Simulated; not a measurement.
# WS₂ and WSe₂: how the bands change down the column

WS₂ and WSe₂ in single layers of one structure, both from an LDA calculation with spin–orbit coupling by the program. They differ in one element alone, S and Se, which stand in one column of the periodic table. Each panel has its zero at its own valence-band top.

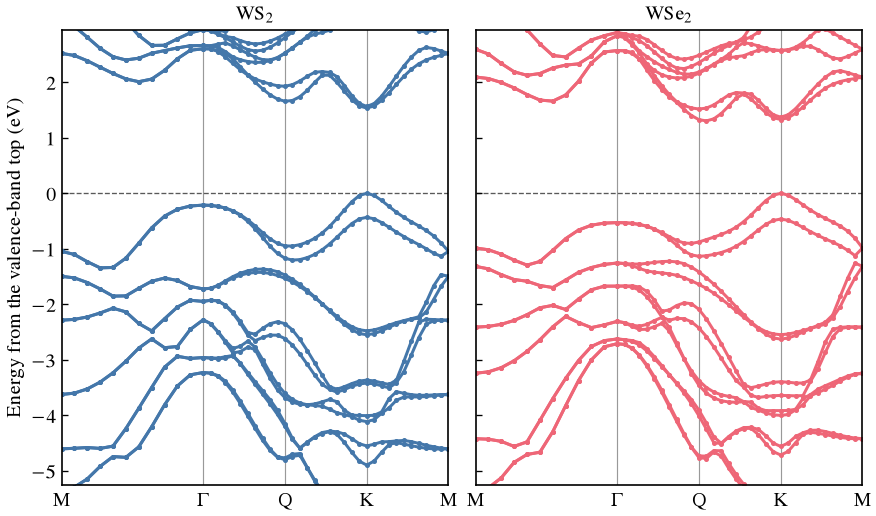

| compound | a (Å) | gap on the path (eV) | kind | valence top | conduction bottom |
| --- | --- | --- | --- | --- | --- |
| WS₂ | 3.18 | 1.53 | direct | K | K |
| WSe₂ | 3.29 | 1.30 | indirect | K | between Q and K (about 9 % of the way from Q) |

From WS₂ to WSe₂ the gap falls, from 1.53 to 1.30 eV. WS₂ is direct and WSe₂ is indirect. Spin–orbit coupling is included.

Measured cost of the runs behind these results (LDA, spin-orbit, 3 atoms, k-mesh 12×12×1, cutoff 420 eV), on shared hosts:

| run | formula | hardware | wall time |
| --- | --- | --- | --- |
| SCF, fields at the nuclei and bands | WS2 | 4 threads of Arm Neoverse N1 | 46 s |
| SCF and bands | WSe2 | 4 threads of Intel Xeon at 2.50GHz (Skylake/Cascade Lake) | 72 s |
